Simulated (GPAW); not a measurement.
BeTe (F-43m), treated twice.

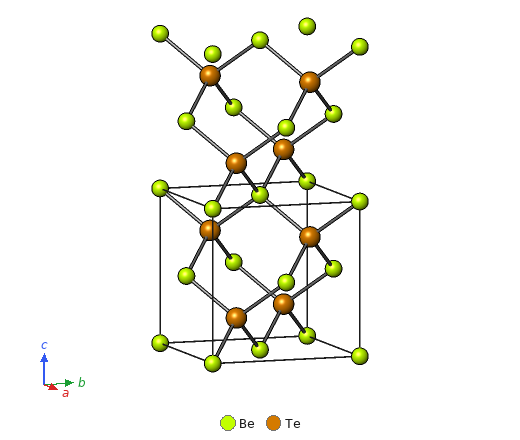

The structure (beryllium green, tellurium orange). Bonds to atoms that aren't drawn are left out. 1×1×2 conventional cells are drawn. Some periodic images of atoms are drawn too.

The database entry behind the starting cell differs from later determinations by our own check (an axis about 1.5 % short against later determinations), so it need not match the best structure at ambient conditions.

```xyz
2
Lattice="0.0000 2.7700 2.7700 2.7700 0.0000 2.7700 2.7700 2.7700 0.0000" Properties=species:S:1:pos:R:3 pbc="T T T"
Be    0.0000    0.0000    0.0000
Te    1.3850    1.3850    1.3850
```

The cell and positions come from the Crystallography Open Database and are kept as given unless a step says otherwise. Spin-orbit coupling is left out unless a run names it.

The first (GPAW, G0W0 on PBE, PAW, 6×6×6 mesh, 223 bands, screening to 175 eV, Godby-Needs plasmon pole) moved the gap on the mesh from 1.86 eV to 2.58 eV.

Question: What gap does the second give (GPAW, G0W0 with rALDA vertex on PBE, PAW, 6×6×6 mesh, 103 bands, screening to 105 eV, Godby-Needs plasmon pole)?

2.59 eV, that is +0.01 eV from the first. 

These stock PAW sets were not made for GW; the filled d or f shell of Te lies in the frozen core, which bears on start and correction.

In the G0W0 with rALDA vertex run levels were corrected at 2 k points alone, so a gap called «on the mesh» is the least over those, and an edge elsewhere would be missed.

Wall times in the study that this comes from, which may hold more runs than are used here (GPAW, PBE, BeTe, 2 atoms, k-mesh 6×6×6, cutoff 600 eV), all on 8 MPI ranks of Intel Xeon 6975P-C (Granite Rapids), shared host:

| run | bands | screening cutoff | frequencies | wall time |
| --- | --- | --- | --- | --- |
| states at fixed density | 233 | – | – | 5.9 s |
| GW | 223 | 175 eV | plasmon pole | 8 min |
| GW | 103 | 105 eV | plasmon pole | 76 s |

Each time is that of one step. Some steps read the files of earlier runs, which need not all be listed here.

[Paths, hosts, dates, memory and timing lines, banners, echoed tables and standing remarks are left out of the program output.]

[Logs are printed without paths, hosts, clocks, repeated set-up lines and the standing remarks that a program may print on its own settings, such as how far it seeks lower states.]

[Runs of the session that timed out or met a known fault of the program may be left out.]

[Hosts, paths, dates, database ids (printed as entryN), source tags and the programs' standing remarks are cut or masked in the printed files.]
